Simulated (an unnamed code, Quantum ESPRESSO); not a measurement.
# LaN: band edges in two programs, part 4 of 5

How far can the band-edge numbers of LaN be trusted? Compute them twice, with different programs.

Quantum ESPRESSO 7.5 and the unnamed code; DFT LDA, scalar-relativistic, plane waves, GBRV ultrasoft pseudopotentials (the session's first sound run).

So far, gap (eV): step 4 (effective masses, Quantum ESPRESSO) 1.17.

### Step 7. Zone-centre phonons and dielectric response, Quantum ESPRESSO

The response to fields and displacements at Γ gives ε∞, the Born charges and the optical modes.

This step: DFT LDA, scalar-relativistic, plane waves, GBRV ultrasoft pseudopotentials (Quantum ESPRESSO 7.5).

Contents of ph.in:

```
phonons
&inputph
   prefix = 'x'
   outdir = './tmp'
   fildyn = 'g.dyn'
   tr2_ph = 1.0d-16
   epsil = .true.
/
0.000000000 0.000000000 0.000000000
```

Contents of scf.in:

```
&control
   calculation = 'scf'
   prefix = 'x'
   outdir = './tmp'
   pseudo_dir = './pseudo'
   tprnfor = .true.
   tstress = .true.
/
&system
   ibrav = 0
   nat = 4
   ntyp = 2
   ecutwfc = 45.0
   ecutrho = 270.0
   occupations = 'fixed'
   nbnd = 18
/
&electrons
   conv_thr = 1.0d-12
   mixing_beta = 0.7
   electron_maxstep = 100
/
ATOMIC_SPECIES
 La    138.9055  La.upf
 N      14.0070  N.upf
CELL_PARAMETERS angstrom
     4.359285143    0.000000000    0.000000000
     0.000000000    4.359285143    0.000000000
     0.000000000    0.000000000    3.550002378
ATOMIC_POSITIONS crystal
 La     0.500000000   0.000000000   0.284665399
 La     0.000000000   0.500000000   0.715334601
 N      0.500000000   0.500000000   0.000000000
 N      0.000000000   0.000000000   0.000000000
K_POINTS automatic
 6 6 6 0 0 0
```

Started as:

```bash
> OMP_NUM_THREADS=1 mpirun -n 4 ph.x -nk 4 -in ph.in > ph.out
```

Output:

```text
[banner, memory and clock lines left out]
Program PHONON v.7.5

     ./tmp/x.save/

     IMPORTANT: XC functional enforced from input :
     Exchange-correlation= PZ
                           (   1   1   0   0   0   0   0)
     Any further DFT definition will be discarded
     Please, verify this is what you really want

     G-vector sticks info

     Check: negative core charge=   -0.000002

     negative rho (up, down):  1.027E-01 0.000E+00
     Reading collected, re-writing distributed wavefunctions in ./tmp/

     Number and degeneracy of irreps per q-point
       N         xq(1)         xq(2)         xq(3)   N irreps
       1   0.000000000   0.000000000   0.000000000       8
        1   1   2   2   1   1   2   2

     Calculation of q =    0.0000000   0.0000000   0.0000000

     phonons

     bravais-lattice index     =            0
     lattice parameter (alat)  =       8.2379  a.u.
     unit-cell volume          =     455.2561 (a.u.)^3
     number of atoms/cell      =            4
     number of atomic types    =            2
     kinetic-energy cut-off    =      45.0000  Ry
     charge density cut-off    =     270.0000  Ry
     convergence threshold     =      1.0E-16
     beta                      =       0.7000
     number of iterations used =            4
     Exchange-correlation= PZ
                           (   1   1   0   0   0   0   0)

     celldm(1)=    8.23786  celldm(2)=    0.00000  celldm(3)=    0.00000
     celldm(4)=    0.00000  celldm(5)=    0.00000  celldm(6)=    0.00000

     crystal axes: (cart. coord. in units of alat)
               a(1) = (  1.0000  0.0000  0.0000 )
               a(2) = (  0.0000  1.0000  0.0000 )
               a(3) = (  0.0000  0.0000  0.8144 )

     reciprocal axes: (cart. coord. in units 2 pi/alat)
               b(1) = (  1.0000  0.0000  0.0000 )
               b(2) = (  0.0000  1.0000  0.0000 )
               b(3) = (  0.0000  0.0000  1.2280 )

     Atoms inside the unit cell:

     Cartesian axes

     site n.  atom      mass           positions (alat units)
        1  La    138.9055   tau(    1) = (    0.50000    0.00000    0.23182  )
        2  La    138.9055   tau(    2) = (    0.00000    0.50000    0.58254  )
        3  N      14.0070   tau(    3) = (    0.50000    0.50000    0.00000  )
        4  N      14.0070   tau(    4) = (    0.00000    0.00000    0.00000  )

     Computing dynamical matrix for
                    q = (   0.0000000   0.0000000   0.0000000 )

     17 Sym.Ops. (with q -> -q+G )

     G cutoff =  464.1222  (  34155 G-vectors)     FFT grid: ( 48, 48, 36)
     G cutoff =  309.4148  (  18601 G-vectors)  smooth grid: ( 36, 36, 30)
     number of k points=    40
                       cart. coord. in units 2pi/alat
        k(    1) = (   0.0000000   0.0000000   0.0000000), wk =   0.0092593
        k(    2) = (   0.0000000   0.0000000   0.2046611), wk =   0.0185185
        k(    3) = (   0.0000000   0.0000000   0.4093223), wk =   0.0185185
        k(    4) = (   0.0000000   0.0000000  -0.6139834), wk =   0.0092593
        k(    5) = (   0.0000000   0.1666667   0.0000000), wk =   0.0370370
        k(    6) = (   0.0000000   0.1666667   0.2046611), wk =   0.0740741
        k(    7) = (   0.0000000   0.1666667   0.4093223), wk =   0.0740741
        k(    8) = (   0.0000000   0.1666667  -0.6139834), wk =   0.0370370
        k(    9) = (   0.0000000   0.3333333   0.0000000), wk =   0.0370370
        k(   10) = (   0.0000000   0.3333333   0.2046611), wk =   0.0740741
        k(   11) = (   0.0000000   0.3333333   0.4093223), wk =   0.0740741
        k(   12) = (   0.0000000   0.3333333  -0.6139834), wk =   0.0370370
        k(   13) = (   0.0000000  -0.5000000   0.0000000), wk =   0.0185185
        k(   14) = (   0.0000000  -0.5000000   0.2046611), wk =   0.0370370
        k(   15) = (   0.0000000  -0.5000000   0.4093223), wk =   0.0370370
        k(   16) = (   0.0000000  -0.5000000  -0.6139834), wk =   0.0185185
[...]
k(   33) = (   0.3333333  -0.5000000   0.0000000), wk =   0.0370370
        k(   34) = (   0.3333333  -0.5000000   0.2046611), wk =   0.0740741
        k(   35) = (   0.3333333  -0.5000000   0.4093223), wk =   0.0740741
        k(   36) = (   0.3333333  -0.5000000  -0.6139834), wk =   0.0370370
        k(   37) = (  -0.5000000  -0.5000000   0.0000000), wk =   0.0092593
        k(   38) = (  -0.5000000  -0.5000000   0.2046611), wk =   0.0185185
        k(   39) = (  -0.5000000  -0.5000000   0.4093223), wk =   0.0185185
        k(   40) = (  -0.5000000  -0.5000000  -0.6139834), wk =   0.0092593

     PseudoPot. # 1 for La read from file:
     ./pseudo/La.upf
     Pseudo is Ultrasoft + core correction, Zval = 11.0
     Using radial grid of  995 points,  8 beta functions with:
                l(1) =   0
                l(2) =   0
                l(3) =   1
                l(4) =   1
                l(5) =   2
                l(6) =   2
                l(7) =   3
                l(8) =   3
     Q(r) pseudized with  8 coefficients,  rinner =    1.700   1.700   1.700
                                                       1.700   1.700   1.700
                                                       1.700

     PseudoPot. # 2 for N  read from file:
     ./pseudo/N.upf
     Pseudo is Ultrasoft + core correction, Zval =  5.0
     Using radial grid of  729 points,  4 beta functions with:
                l(1) =   0
                l(2) =   0
                l(3) =   1
                l(4) =   1
     Q(r) pseudized with  8 coefficients,  rinner =    0.900   0.900   0.900

     Mode symmetry, D_4h(4/mmm) point group:

     Electric field:
     Dielectric constant
     Born effective charges as d Force / d E

     Atomic displacements:
     There are    8 irreducible representations

     Representation     1      1 modes -  To be done

     Representation     2      1 modes -  To be done

     Representation     3      2 modes -  To be done

     Representation     4      2 modes -  To be done

     Representation     5      1 modes -  To be done

     Representation     6      1 modes -  To be done

     Representation     7      2 modes -  To be done

     Representation     8      2 modes -  To be done

     Alpha used in Ewald sum =   2.5000

     negative rho (up, down):  1.027E-01 0.000E+00

     Electric Fields Calculation

      thresh= 1.000E-02 alpha_mix =  0.700 |ddv_scf|^2 =  1.420E-07

      thresh= 3.769E-05 alpha_mix =  0.700 |ddv_scf|^2 =  5.663E-08

      thresh= 2.380E-05 alpha_mix =  0.700 |ddv_scf|^2 =  3.905E-09

      thresh= 6.249E-06 alpha_mix =  0.700 |ddv_scf|^2 =  2.028E-11

      thresh= 4.504E-07 alpha_mix =  0.700 |ddv_scf|^2 =  7.635E-13

[...]
Ez  (        0.00000        0.00000       -2.86349 )
           atom    4  N     Mean Z*:       -4.14551
      Ex  (       -4.78652        0.00000        0.00000 )
      Ey  (        0.00000       -4.78652        0.00000 )
      Ez  (        0.00000        0.00000       -2.86349 )

          Effective charges Sum: Mean:       -0.02284
             -0.03390        0.00000        0.00000
              0.00000       -0.03390        0.00000
              0.00000        0.00000       -0.00074

          Effective charges (d Force / dE) in cartesian axis with asr applied:
           atom    1  La    Mean Z*:        4.13980
      E*x (        4.77804        0.00000        0.00000 )
      E*y (        0.00000        4.77804        0.00000 )
      E*z (        0.00000        0.00000        2.86330 )
           atom    2  La    Mean Z*:        4.13980
      E*x (        4.77804        0.00000        0.00000 )
      E*y (        0.00000        4.77804        0.00000 )
      E*z (        0.00000        0.00000        2.86330 )
           atom    3  N     Mean Z*:       -4.13980
      E*x (       -4.77804        0.00000        0.00000 )
      E*y (        0.00000       -4.77804        0.00000 )
      E*z (        0.00000        0.00000       -2.86330 )
           atom    4  N     Mean Z*:       -4.13980
      E*x (       -4.77804        0.00000        0.00000 )
      E*y (        0.00000       -4.77804        0.00000 )
      E*z (        0.00000        0.00000       -2.86330 )

     Representation #   1 mode #   1

     Self-consistent Calculation

      thresh= 1.000E-02 alpha_mix =  0.700 |ddv_scf|^2 =  3.735E-06

      thresh= 1.933E-04 alpha_mix =  0.700 |ddv_scf|^2 =  5.244E-06

      thresh= 2.290E-04 alpha_mix =  0.700 |ddv_scf|^2 =  9.152E-07

      thresh= 9.567E-05 alpha_mix =  0.700 |ddv_scf|^2 =  2.015E-09

      thresh= 4.489E-06 alpha_mix =  0.700 |ddv_scf|^2 =  1.436E-10

      thresh= 1.198E-06 alpha_mix =  0.700 |ddv_scf|^2 =  8.149E-13

      thresh= 9.027E-08 alpha_mix =  0.700 |ddv_scf|^2 =  1.894E-13

      thresh= 4.351E-08 alpha_mix =  0.700 |ddv_scf|^2 =  2.895E-16

[...]
End of self-consistent calculation

     Convergence has been achieved

     Representation #   2 mode #   2

     Self-consistent Calculation

[...]
End of self-consistent calculation

     Convergence has been achieved

     Representation #   3 modes #   3   4

     Self-consistent Calculation

[...]
End of self-consistent calculation

     Convergence has been achieved

     Representation #   4 modes #   5   6

     Self-consistent Calculation

[...]
End of self-consistent calculation

     Convergence has been achieved

     Representation #   5 mode #   7

     Self-consistent Calculation

[...]
End of self-consistent calculation

     Convergence has been achieved

     Representation #   6 mode #   8

     Self-consistent Calculation

[...]
End of self-consistent calculation

     Convergence has been achieved

     Representation #   7 modes #   9  10

     Self-consistent Calculation

[...]
thresh= 1.301E-09 alpha_mix =  0.700 |ddv_scf|^2 =  4.037E-19

     End of self-consistent calculation

     Convergence has been achieved

     Representation #   8 modes #  11  12

     Self-consistent Calculation

      thresh= 1.000E-02 alpha_mix =  0.700 |ddv_scf|^2 =  3.692E-07

      thresh= 6.076E-05 alpha_mix =  0.700 |ddv_scf|^2 =  4.449E-08

      thresh= 2.109E-05 alpha_mix =  0.700 |ddv_scf|^2 =  8.122E-10

      thresh= 2.850E-06 alpha_mix =  0.700 |ddv_scf|^2 =  1.764E-12

      thresh= 1.328E-07 alpha_mix =  0.700 |ddv_scf|^2 =  5.866E-14

      thresh= 2.422E-08 alpha_mix =  0.700 |ddv_scf|^2 =  3.322E-16

      thresh= 1.823E-09 alpha_mix =  0.700 |ddv_scf|^2 =  8.559E-18

     End of self-consistent calculation

     Convergence has been achieved

     Number of q in the star =    1
     List of q in the star:
          1   0.000000000   0.000000000   0.000000000

          Dielectric constant in cartesian axis

          (      11.048676582       0.000000000       0.000000000 )
          (       0.000000000      11.048676582       0.000000000 )
          (       0.000000000       0.000000000       8.197236097 )

          Effective charges (d Force / dE) in cartesian axis without acoustic sum rule applied (asr)

           atom    1  La    Mean Z*:        4.13409
      Ex  (        4.76957        0.00000        0.00000 )
      Ey  (        0.00000        4.76957        0.00000 )
      Ez  (        0.00000        0.00000        2.86312 )
           atom    2  La    Mean Z*:        4.13409
      Ex  (        4.76957        0.00000        0.00000 )
      Ey  (        0.00000        4.76957        0.00000 )
      Ez  (        0.00000        0.00000        2.86312 )
           atom    3  N     Mean Z*:       -4.14551
      Ex  (       -4.78652        0.00000        0.00000 )
      Ey  (        0.00000       -4.78652        0.00000 )
      Ez  (        0.00000        0.00000       -2.86349 )
           atom    4  N     Mean Z*:       -4.14551
      Ex  (       -4.78652        0.00000        0.00000 )
      Ey  (        0.00000       -4.78652        0.00000 )
      Ez  (        0.00000        0.00000       -2.86349 )

          Effective charges Sum: Mean:       -0.02284
             -0.03390        0.00000        0.00000
              0.00000       -0.03390        0.00000
              0.00000        0.00000       -0.00074

          Effective charges (d Force / dE) in cartesian axis with asr applied:
           atom    1  La    Mean Z*:        4.13980
      E*x (        4.77804        0.00000        0.00000 )
      E*y (        0.00000        4.77804        0.00000 )
      E*z (        0.00000        0.00000        2.86330 )
           atom    2  La    Mean Z*:        4.13980
      E*x (        4.77804        0.00000        0.00000 )
      E*y (        0.00000        4.77804        0.00000 )
      E*z (        0.00000        0.00000        2.86330 )
           atom    3  N     Mean Z*:       -4.13980
      E*x (       -4.77804        0.00000        0.00000 )
      E*y (        0.00000       -4.77804        0.00000 )
      E*z (        0.00000        0.00000       -2.86330 )
           atom    4  N     Mean Z*:       -4.13980
      E*x (       -4.77804        0.00000        0.00000 )
      E*y (        0.00000       -4.77804        0.00000 )
      E*z (        0.00000        0.00000       -2.86330 )

     Diagonalizing the dynamical matrix

     q = (    0.000000000   0.000000000   0.000000000 )

 **************************************************************************
     freq (    1) =      -0.170094 [THz] =      -5.673713 [cm-1]
     freq (    2) =      -0.170094 [THz] =      -5.673713 [cm-1]
     freq (    3) =      -0.165866 [THz] =      -5.532701 [cm-1]
     freq (    4) =       4.751945 [THz] =     158.507827 [cm-1]
     freq (    5) =       4.751945 [THz] =     158.507827 [cm-1]
     freq (    6) =       4.855682 [THz] =     161.968130 [cm-1]
     freq (    7) =       7.246065 [THz] =     241.702705 [cm-1]
     freq (    8) =       8.389300 [THz] =     279.836924 [cm-1]
     freq (    9) =       8.389300 [THz] =     279.836924 [cm-1]
     freq (   10) =      10.388317 [THz] =     346.516963 [cm-1]
     freq (   11) =      12.987862 [THz] =     433.228438 [cm-1]
     freq (   12) =      12.987862 [THz] =     433.228438 [cm-1]
 **************************************************************************

     Mode symmetry, D_4h(4/mmm) point group:

     freq (   1-   2) =         -5.7  [cm-1]   --> E_u  X_5' M_5'  I
     freq (   3-   3) =         -5.5  [cm-1]   --> A_2u X_4' M_4'  I
     freq (   4-   5) =        158.5  [cm-1]   --> E_g  X_5  M_5   R
     freq (   6-   6) =        162.0  [cm-1]   --> A_1g X_1  M_1   R
     freq (   7-   7) =        241.7  [cm-1]   --> B_1g X_2  M_2   R
     freq (   8-   9) =        279.8  [cm-1]   --> E_u  X_5' M_5'  I
     freq (  10-  10) =        346.5  [cm-1]   --> A_2u X_4' M_4'  I
     freq (  11-  12) =        433.2  [cm-1]   --> E_g  X_5  M_5   R
```

ε∞:

```
11.05  0.00  0.00
 0.00 11.05  0.00
 0.00  0.00  8.20
```

Born charge (rows field, columns displacement), before the sum rule (e), principal values of the symmetric part by kind of site:

```tsv
atom	atoms with these values	low	middle	high	mean
La1	2	2.86	4.77	4.77	4.13
N3	2	-4.79	-4.79	-2.86	-4.15
```

In full for N3:

```
-4.79  0.00  0.00
 0.00 -4.79  0.00
 0.00  0.00 -2.86
```

Normalised displacements of the dynamical-matrix file; no sum rule. The modes at Γ (shares of kinetic energy by element, %) (negative means imaginary):

```tsv
mode	frequency (cm⁻¹)	symmetry	La %	N %
1	-5.7	E_u X_5' M_5' I	91	9
2	-5.7	E_u X_5' M_5' I	91	9
3	-5.5	A_2u X_4' M_4' I	91	9
4	158.5	E_g X_5 M_5 R	100	0
5	158.5	E_g X_5 M_5 R	100	0
6	162.0	A_1g X_1 M_1 R	100	0
7	241.7	B_1g X_2 M_2 R	0	100
8	279.8	E_u X_5' M_5' I	9	91
9	279.8	E_u X_5' M_5' I	9	91
10	346.5	A_2u X_4' M_4' I	9	91
11	433.2	E_g X_5 M_5 R	0	100
12	433.2	E_g X_5 M_5 R	0	100
```

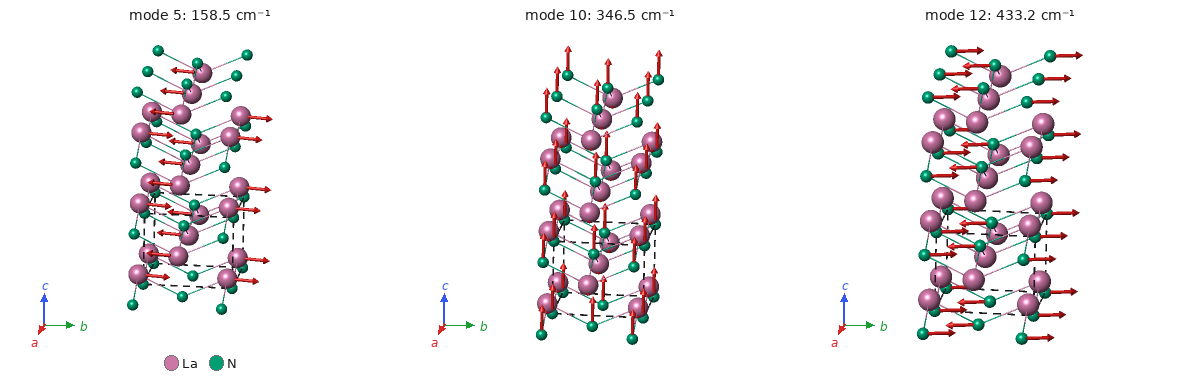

Displacement patterns of modes 5, 10 and 12 at Γ; arrows are exaggerated. 2×1×3 cells are drawn. Some periodic images of atoms are drawn too.

(Part 4 of 5 ends here.)

[Launcher and loader lines and one remark on files are left out of these logs.]

[Logs are printed without paths, hosts, clocks, repeated set-up lines and the standing remarks that a program may print on its own settings, such as how far it seeks lower states.]

[Hosts, paths, dates, database ids (printed as entryN), source tags and the programs' standing remarks are cut or masked in the printed files.]
